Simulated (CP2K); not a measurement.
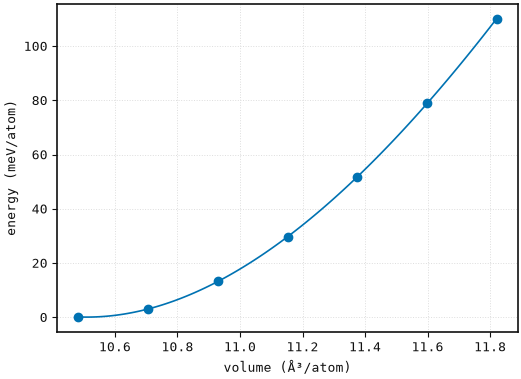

The plot gives the computed energy against volume for HfO₂, space group Fm-3m (No. 225).

Cell as given: a = 3.617 Å, b = 3.617 Å, c = 3.617 Å, α = 60.00°, β = 60.00°, γ = 60.00°; 3 atoms.

Method: DFT in Gaussian orbitals with a plane-wave density, no spin polarisation; energies at scaled volumes of the given cell, shape and fractions fixed, counted from the fit's minimum, third-order Birch-Murnaghan fit (CP2K 2026.2). Level: PBEsol.

k mesh 9×9×9; occupations Fermi–Dirac; smearing width 0.05 eV; potentials GTH PBE with UZH TZVP basis; density cutoff 8163 eV; program settings ngrids 4, basis sets Hf TZVP-MOLOPT-PBE-GTH-q12, basis sets O TZVP-MOLOPT-PBE-GTH-q6, cutoff ry 600 Ry, rel cutoff ry 60 Ry.

What equilibrium volume and bulk modulus follow from the curve?

Answer. A third-order Birch–Murnaghan fit gives V0 = 10.51 Å³/atom, B0 = 272 GPa and B′ = 4.9.

Caveats: the fit and the printed pressures don't fully agree, or the minimum lies near the end of the range.

Run time: the PBEsol equation of state behind this (3 atoms in its input) took 23 min of wall time on one thread of AMD EPYC 7571. The host was shared with other jobs.
